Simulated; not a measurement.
Consider KMgH3 (Pm-3m).

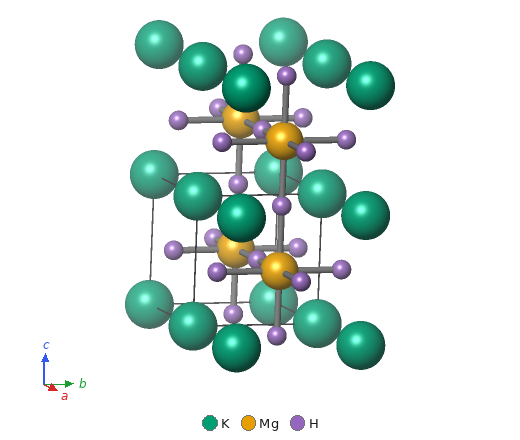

The structure (potassium teal, magnesium orange, hydrogen purple). 2×1×2 cells are drawn. Some periodic images of atoms are drawn too.

The structure is cubic, space group Pm-3m (No. 221). Conventional cell: a = 4.025 Å, b = 4.025 Å, c = 4.025 Å, α = 90.00°, β = 90.00°, γ = 90.00°. K has 12 H at 2.85 Å nearest. Nearest to Mg lie 6 H at 2.01 Å. Nearest to H lie 2 Mg at 2.01 Å and 8 H at 2.85 Å and 4 K at 2.85 Å. Farther neighbours are not listed.

```cif
data_structure
_symmetry_space_group_name_H-M 'P 1'
_symmetry_Int_Tables_number 1
_cell_length_a 4.0250
_cell_length_b 4.0250
_cell_length_c 4.0250
_cell_angle_alpha 90.000
_cell_angle_beta 90.000
_cell_angle_gamma 90.000
_cell_volume 65.21
loop_
_atom_site_label
_atom_site_type_symbol
_atom_site_fract_x
_atom_site_fract_y
_atom_site_fract_z
_atom_site_occupancy
K1 K 0.00000 0.00000 0.00000 1
Mg2 Mg 0.50000 0.50000 0.50000 1
H3 H 0.00000 0.50000 0.50000 1
H4 H 0.50000 0.00000 0.50000 1
H5 H 0.50000 0.50000 0.00000 1
```

The cell and positions come from the Crystallography Open Database and are kept as given unless a step says otherwise. PAW set soft_2, made with PBE.

Gaps computed with an electronic-structure code without a self-energy: LDA 2.06 eV, r2SCAN 3.11 eV and HSE06 3.47 eV. The mean ε∞ by LDA perturbation theory is 3.79.

**Question.** What gap should G0W0 on LDA give (4×4×4 mesh, 418 empty bands, screening to 200 eV, default PAW files)?

About 4.38 eV: on its mesh the run moves the gap from 2.06 eV by +2.32 eV. Among the scalar-relativistic levels given, HSE06 is nearest (−0.91 eV). One-shot corrections scale roughly with one over ε∞, here 0.26. Bands and cutoff are finite, so the gap is not at the basis limit. The miss can reach some tenths of an eV and take either sign; the mesh is an error of its own. The 4×4×4 mesh is coarse for this cell (its supercell is 16 Å along the shortest edge). The RPA ε∞ on it, from the LDA start, is 3.57; such meshes misread the long-range screening, most where the gap is narrow. This is the ideal cubic cell; many perovskites, halides above all, are cubic only on average, and local tilts or off-centring can widen the gap.

Wall times in the study that this comes from, which may hold more runs than are used here (KMgH3, 5 atoms), all on 1 × NVIDIA H100 80GB HBM3 (shared by up to 6 runs) with 3 threads of AMD EPYC 7R13 (Zen 3), shared host:

| run | level | k-mesh | cutoff | empty bands | screening cutoff | frequencies | wall time |
| --- | --- | --- | --- | --- | --- | --- | --- |
| SCF and bands | LDA | 6×6×6 | 420 eV | – | – | – | 7.5 s |
| G0W0 | LDA | 4×4×4 | 420 eV | 418 | 200 eV | contour deformation | 14 s |
| SCF and bands | HSE06 | 4×4×4 | 420 eV | – | – | – | 12 s |
| SCF and bands | r2SCAN | 6×6×6 | 500 eV | – | – | – | 6.5 s |
| dielectric response | LDA | 6×6×6 | 420 eV | – | – | – | 16 s |

[Paths, hosts, dates, memory and timing lines, banners, echoed tables and standing remarks are left out of the program output.]

[Logs are printed without paths, hosts, clocks, repeated set-up lines and the standing remarks that a program may print on its own settings, such as how far it seeks lower states.]

[Runs of the session that timed out or met a known fault of the program may be left out.]

[Cells called generated may have been cut or substituted from an entry of the Crystallography Open Database or the Materials Project.]

[Hosts, paths, dates, database ids (printed as entryN), source tags and the programs' standing remarks are cut or masked in the printed files.]
